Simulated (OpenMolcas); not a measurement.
**Run report: C2H6CuN2O2, excited-state calculation (part 3 of 4)**

The same run, continued: C2H6CuN2O2 (Cu(dadH)(OH)2), multiplicity 2, SMILES [OH][Cu]1([OH])<-[NH]=CC=[NH]->1; MC-PDFT (trevPBE)/ANO-RCC-VDZ, DKH2 (OpenMolcas 26.06). The geometry comes from this level: GFN2-xTB.

Geometry of the input (Å):
```
Cu -0.5608  -0.5656  -0.0049
N  1.2190  -0.4963  0.0704
C  1.7066  0.7400  0.0473
C  0.7252  1.7131  -0.0333
N  -0.5065  1.2145  -0.0674
H  1.8423  -1.2891  0.1276
H  2.7682  0.9306  0.0886
H  0.9066  2.7765  -0.0663
H  -1.3045  1.8311  -0.1257
O  -2.2945  -0.4957  -0.0838
H  -2.6781  -1.3692  -0.2023
O  -0.4776  -2.2986  0.0642
H  -1.3459  -2.6912  0.1855
```

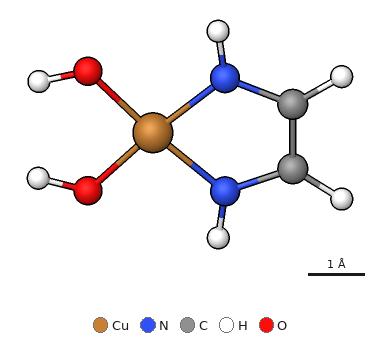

Figure 1. The input geometry (ball-and-stick view, seen at a tilt). Sticks mark near contacts.

What the program printed, continued
```
                   CU1      N2       C3       C4       N5       H6       H7       H8       H9       O10
      Nuclear     29.0000   7.0000   6.0000   6.0000   7.0000   1.0000   1.0000   1.0000   1.0000   8.0000
      Electronic -27.4288  -7.4131  -5.9336  -5.9336  -7.4131  -0.7275  -0.8623  -0.8623  -0.7274  -9.1273

      Total        1.5712  -0.4131   0.0664   0.0664  -0.4131   0.2725   0.1377   0.1377   0.2726  -1.1273

                   H11      O12      H13
      Nuclear      1.0000   8.0000   1.0000
      Electronic  -0.7218  -9.1275  -0.7216

      Total        0.2782  -1.1275   0.2784
--

      Natural Bond Order analysis for root number:  3

++    Natural Bond Order analysis
      ---------------------------
      Based on LoProp computed density
      -------------------------------------------------------------------------------------
      Atom A       Atom B       Bond Order
      -------------------------------------------------------------------------------------
      NBO located      0.918 non-bonded electrons on atom CU1
      NBO located      0.964 non-bonded electrons on atom CU1
      NBO located      0.985 non-bonded electrons on atom CU1
      NBO located      0.989 non-bonded electrons on atom CU1
      NBO located      0.988 non-bonded electrons on atom CU1
      NBO located      0.999 non-bonded electrons on atom CU1
      NBO located      0.998 non-bonded electrons on atom CU1
      NBO located      1.000 non-bonded electrons on atom CU1
      NBO located      1.000 non-bonded electrons on atom CU1
      NBO located      1.000 non-bonded electrons on atom CU1
      NBO located      1.000 non-bonded electrons on atom CU1
      NBO located      0.999 non-bonded electrons on atom N2
      NBO located      0.998 non-bonded electrons on atom C3
      NBO located      0.998 non-bonded electrons on atom C4
      NBO located      0.999 non-bonded electrons on atom N5
      NBO located      0.999 non-bonded electrons on atom O10
      NBO located      0.951 non-bonded electrons on atom O10
      NBO located      1.020 non-bonded electrons on atom O10
      NBO located      0.999 non-bonded electrons on atom O12
      NBO located      0.952 non-bonded electrons on atom O12
      The remaining   21.279 electrons are to be considered as diffuse
--

--

      Von Neumann Entropy (Root   4) =  0.50000

      Mulliken population analysis for root number:  4
      -----------------------------------------------

++    Molecular charges:
      ------------------

      Mulliken charges per centre
      ---------------------------

                CU1     N2      C3      C4      N5      H6      H7      H8      H9      O10     H11     O12
      Total   27.8716  7.5586  5.7882  5.7880  7.5589  0.6644  0.8511  0.8511  0.6643  9.0122  0.6896  9.0120

      N-E      1.1284 -0.5586  0.2118  0.2120 -0.5589  0.3356  0.1489  0.1489  0.3357 -1.0122  0.3104 -1.0120

                H13
      Total    0.6900

      N-E      0.3100

      Total electronic charge=   77.000000

      Total            charge=   -0.000000
--

      Expectation values of various properties for root number:  4
      -----------------------------------------------------------

++    Molecular properties:
      ---------------------

      Charge (e):
                      =   -0.0000
      Dipole Moment (debye):
      Origin of the operator (angstrom)=   -0.2633   -0.2654   -0.0026
                   X=  7.7616E+00               Y=  7.8185E+00               Z=  6.7535E-02           Total=  1.1017E+01
      Quadrupole Moment (debye*angstrom):
      Origin of the operator (angstrom)=   -0.2633   -0.2654   -0.0026
                  XX= -4.6833E+01              XY=  7.9573E+00              XZ=  2.1667E-01              YY= -4.6671E+01
                  YZ= -2.1785E-01              ZZ= -5.1069E+01
      In traceless form (debye*angstrom)
                  XX=  2.0369E+00              XY=  1.1936E+01              XZ=  3.2500E-01              YY=  2.2805E+00
                  YZ= -3.2677E-01              ZZ= -4.3173E+00
--

      Mulliken spin population analysis for root number:  4
      ---------------------------------------------------

++    Molecular charges:
      ------------------

      Mulliken spin population per centre
      ---------------------------

                CU1     N2      C3      C4      N5      H6      H7      H8      H9      O10     H11     O12
      Total    0.9690  0.0067  0.0001  0.0001  0.0067  0.0010  0.0001  0.0001  0.0010  0.0066  0.0010  0.0066

                H13
      Total    0.0010

      Total electronic spin=    1.000000
--

      LoProp population analysis for root number:  4
      -----------------------------------------------

++    LoProp analysis:
      ----------------

++    Static properties:
      ------------------

      LoProp Charges per center

                   CU1      N2       C3       C4       N5       H6       H7       H8       H9       O10
      Nuclear     29.0000   7.0000   6.0000   6.0000   7.0000   1.0000   1.0000   1.0000   1.0000   8.0000
      Electronic -27.4016  -7.4126  -5.9361  -5.9360  -7.4127  -0.7276  -0.8623  -0.8623  -0.7275  -9.1384

      Total        1.5984  -0.4126   0.0639   0.0640  -0.4127   0.2724   0.1377   0.1377   0.2725  -1.1384

                   H11      O12      H13
      Nuclear      1.0000   8.0000   1.0000
      Electronic  -0.7223  -9.1384  -0.7222

      Total        0.2777  -1.1384   0.2778
--

      Natural Bond Order analysis for root number:  4

++    Natural Bond Order analysis
      ---------------------------
      Based on LoProp computed density
      -------------------------------------------------------------------------------------
      Atom A       Atom B       Bond Order
      -------------------------------------------------------------------------------------
      NBO located      0.918 non-bonded electrons on atom CU1
      NBO located      1.019 non-bonded electrons on atom CU1
      NBO located      0.973 non-bonded electrons on atom CU1
      NBO located      0.983 non-bonded electrons on atom CU1
      NBO located      0.987 non-bonded electrons on atom CU1
      NBO located      0.988 non-bonded electrons on atom CU1
      NBO located      0.993 non-bonded electrons on atom CU1
      NBO located      0.999 non-bonded electrons on atom CU1
      NBO located      0.998 non-bonded electrons on atom CU1
      NBO located      1.000 non-bonded electrons on atom CU1
      NBO located      1.000 non-bonded electrons on atom CU1
      NBO located      1.000 non-bonded electrons on atom CU1
      NBO located      1.000 non-bonded electrons on atom CU1
      NBO located      0.999 non-bonded electrons on atom N2
      NBO located      0.998 non-bonded electrons on atom C3
      NBO located      0.998 non-bonded electrons on atom C4
      NBO located      0.999 non-bonded electrons on atom N5
      NBO located      0.999 non-bonded electrons on atom O10
      NBO located      0.949 non-bonded electrons on atom O10
      NBO located      0.999 non-bonded electrons on atom O12
      NBO located      0.950 non-bonded electrons on atom O12
      The remaining   20.263 electrons are to be considered as diffuse
--

--

      Von Neumann Entropy (Root   5) =  0.50000

      Mulliken population analysis for root number:  5
      -----------------------------------------------

++    Molecular charges:
      ------------------

      Mulliken charges per centre
      ---------------------------

                CU1     N2      C3      C4      N5      H6      H7      H8      H9      O10     H11     O12
      Total   27.8668  7.5659  5.7807  5.7805  7.5662  0.6655  0.8513  0.8512  0.6653  9.0127  0.6906  9.0125

      N-E      1.1332 -0.5659  0.2193  0.2195 -0.5662  0.3345  0.1487  0.1488  0.3347 -1.0127  0.3094 -1.0125

                H13
      Total    0.6909

      N-E      0.3091

      Total electronic charge=   77.000000

      Total            charge=   -0.000000
--

      Expectation values of various properties for root number:  5
      -----------------------------------------------------------

++    Molecular properties:
      ---------------------

      Charge (e):
                      =   -0.0000
      Dipole Moment (debye):
      Origin of the operator (angstrom)=   -0.2633   -0.2654   -0.0026
                   X=  7.9295E+00               Y=  7.9880E+00               Z=  7.0128E-02           Total=  1.1256E+01
      Quadrupole Moment (debye*angstrom):
      Origin of the operator (angstrom)=   -0.2633   -0.2654   -0.0026
                  XX= -4.6478E+01              XY=  8.2767E+00              XZ=  2.4219E-01              YY= -4.6308E+01
                  YZ= -2.3435E-01              ZZ= -5.1477E+01
      In traceless form (debye*angstrom)
                  XX=  2.4147E+00              XY=  1.2415E+01              XZ=  3.6329E-01              YY=  2.6695E+00
                  YZ= -3.5152E-01              ZZ= -5.0842E+00
--

      Mulliken spin population analysis for root number:  5
      ---------------------------------------------------

++    Molecular charges:
      ------------------

      Mulliken spin population per centre
      ---------------------------

                CU1     N2      C3      C4      N5      H6      H7      H8      H9      O10     H11     O12
      Total    0.9737 -0.0006  0.0076  0.0077 -0.0006 -0.0000 -0.0000 -0.0000 -0.0000  0.0061  0.0000  0.0061

                H13
      Total    0.0000

      Total electronic spin=    1.000000
--

      LoProp population analysis for root number:  5
      -----------------------------------------------

++    LoProp analysis:
      ----------------

++    Static properties:
      ------------------

      LoProp Charges per center

                   CU1      N2       C3       C4       N5       H6       H7       H8       H9       O10
      Nuclear     29.0000   7.0000   6.0000   6.0000   7.0000   1.0000   1.0000   1.0000   1.0000   8.0000
      Electronic -27.4246  -7.4145  -5.9277  -5.9276  -7.4146  -0.7277  -0.8623  -0.8623  -0.7277  -9.1332

      Total        1.5754  -0.4145   0.0723   0.0724  -0.4146   0.2723   0.1377   0.1377   0.2723  -1.1332

                   H11      O12      H13
      Nuclear      1.0000   8.0000   1.0000
      Electronic  -0.7224  -9.1332  -0.7222

      Total        0.2776  -1.1332   0.2778
--

      Natural Bond Order analysis for root number:  5

++    Natural Bond Order analysis
      ---------------------------
      Based on LoProp computed density
      -------------------------------------------------------------------------------------
      Atom A       Atom B       Bond Order
      -------------------------------------------------------------------------------------
      NBO located      0.921 non-bonded electrons on atom CU1
      NBO located      0.956 non-bonded electrons on atom CU1
      NBO located      0.978 non-bonded electrons on atom CU1
      NBO located      0.978 non-bonded electrons on atom CU1
      NBO located      0.988 non-bonded electrons on atom CU1
      NBO located      0.988 non-bonded electrons on atom CU1
      NBO located      0.999 non-bonded electrons on atom CU1
      NBO located      0.998 non-bonded electrons on atom CU1
      NBO located      1.000 non-bonded electrons on atom CU1
      NBO located      1.000 non-bonded electrons on atom CU1
      NBO located      1.000 non-bonded electrons on atom CU1
      NBO located      1.000 non-bonded electrons on atom CU1
      NBO located      0.999 non-bonded electrons on atom N2
      NBO located      0.998 non-bonded electrons on atom C3
      NBO located      0.998 non-bonded electrons on atom C4
      NBO located      0.999 non-bonded electrons on atom N5
      NBO located      0.999 non-bonded electrons on atom O10
      NBO located      0.950 non-bonded electrons on atom O10
      NBO located      0.999 non-bonded electrons on atom O12
      NBO located      0.952 non-bonded electrons on atom O12
      The remaining   21.317 electrons are to be considered as diffuse
--

--

      Average orbitals are written to the RASORB file
      Natural orbitals for root   1 are written to the RASORB.1 file
      Natural orbitals for root   2 are written to the RASORB.2 file
      Natural orbitals for root   3 are written to the RASORB.3 file
      Natural orbitals for root   4 are written to the RASORB.4 file
      Natural orbitals for root   5 are written to the RASORB.5 file
      Spin density orbitals for root   1 are written to the SPDORB.1 file
      Spin density orbitals for root   2 are written to the SPDORB.2 file
      Spin density orbitals for root   3 are written to the SPDORB.3 file
      Spin density orbitals for root   4 are written to the SPDORB.4 file
      Spin density orbitals for root   5 are written to the SPDORB.5 file

--- Stop Module: rasscf /rc=_RC_ALL_IS_WELL_ ---
           step6.RasOrb step6.RasOrb.1 step6.RasOrb.2 step6.RasOrb.3 step6.RasOrb.4 step6.RasOrb.5 step6.rasscf.h5 step6.SpdOrb.1 step6.SpdOrb.2 step6.SpdOrb.3 step6.SpdOrb.4
           step6.SpdOrb.5 xmldump
--- Module rasscf spent 3 seconds ---

--- Start Module: mcpdft ---

                                              &MCPDFT

                       available to each process: 1.9 GB of memory, 1 thread

 ###############################################################################
 ###    WARNING: Deprecation warning: KSDF should be replaced                ###
 ###    with FUNC keyword                                                    ###
 ###############################################################################

++    Wave function specifications:
      -----------------------------

      Number of closed shell electrons          68
      Number of electrons in active shells       9
      Max number of holes in RAS1 space          0
      Max nr of electrons in RAS3 space          0
      Number of inactive orbitals               34
      Number of active orbitals                  5
      Number of secondary orbitals              54
      Spin quantum number                      0.5
      State symmetry                             1
      Number of CSFs                             5
      Number of RASSCF root(s) available         5
--

++    Orbital specifications:
      -----------------------

      Symmetry species                           1
                                                 a
      Frozen orbitals                            0
      Inactive orbitals                         34
      Active orbitals                            5
      RAS1 orbitals                              0
      RAS2 orbitals                              5
      RAS3 orbitals                              0
      Secondary orbitals                        54
      Deleted orbitals                           0
      Number of basis functions                 93
--

++    MCPDFT specifications:
      ----------------------

      Cholesky decomposition                     On
      Type of calculation                        MC-PDFT
      On-Top Functional                          T:REVPBE
      Exchange scaling factor                    1.00
      Correlation scaling factor                 1.00
      Wave function energy weight                0.00
--

      Numerical integration parameters
      --------------------------------
      Radial quadrature type:                         MHL
      Size of radial grid:                            75
      Lebedev angular grid:                           29
      Angular grid pruned with the crowding factor:  3.00E+00
                                 and fading factor:  6.00E+00
      Screening threshold for integral computation:   1.00E-11
      Radial quadrature accuracy:                     1.00E-25
      Maximum batch size:                             128
      AO values are stored on disk

++    DFT functional specifications:
      ------------------------------
      Using Libxc version: 6.2.2
      Please cite the following reference:
      S. Lehtola, C. Steigemann, M. J.T. Oliveira, and M. A.L. Marques.,  SoftwareX 7, 1–5 (2018) doi:10.1016/j.softx.2017.11.002

      * Revised PBE from Zhang & Yang
        - Y. Zhang and W. Yang.,  Phys. Rev. Lett. 80, 890 (1998) doi:10.1103/PhysRevLett.80.890
      * Perdew, Burke & Ernzerhof
        - J. P. Perdew, K. Burke, and M. Ernzerhof.,  Phys. Rev. Lett. 77, 3865 (1996) doi:10.1103/PhysRevLett.77.3865
        - J. P. Perdew, K. Burke, and M. Ernzerhof.,  Phys. Rev. Lett. 78, 1396 (1997) doi:10.1103/PhysRevLett.78.1396
--
   File JOBOLD not found -- use JOBIPH.
      The MO-coefficients are taken from the file:
      JOBIPH
 Reference MC-SCF energies taken from JOBIPH

++    MC-PDFT RESULTS, STATE 0001
      ---------------------------

      MCSCF reference energy                                            -1991.04965978
```

Timing: the OpenMolcas run behind this (13 atoms in its input) took 16 s of wall time on one thread of Arm Neoverse V2. The command was `pymolcas step6.inp > step6.log`. The host was shared, so the time is rough.
